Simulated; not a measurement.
# Mo on the V site in NaCaVO₄: how the atoms around it move

Mo on the V site in NaCaVO₄, a crystal with space group Cmcm: neutral, in a supercell of 28 atoms whose total spin moment was set to 1 μB. The atoms were relaxed with PBEsol.

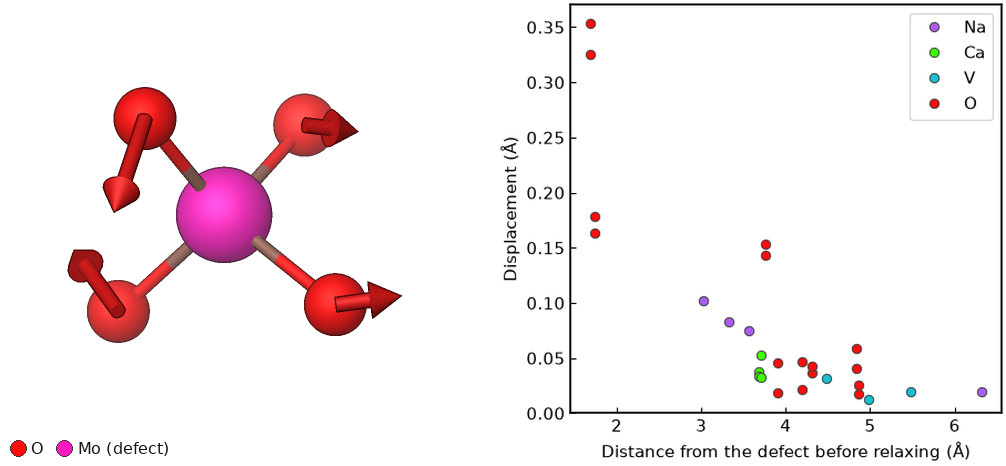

Left: the surroundings of the defect before relaxing, with arrows 4 times as long as the displacements. Right: how far each other atom moves.

The nearest neighbours of the Mo atom are four O. Their distance from it grows from 1.71 to 1.82 Å on average. Most of their motion is sideways. The largest displacement of another atom is 0.35 Å; beyond 2.9 Å, half the shortest distance between a defect and its periodic image, no atom moves by more than 0.16 Å.

Measured cost: 47 s on 4 threads of Arm Neoverse V1, shared host (relaxation of atoms, PBEsol, spin-polarised, Na4Ca4V3MoO16, 28 atoms, k-mesh 1×1×1, cutoff 420 eV).
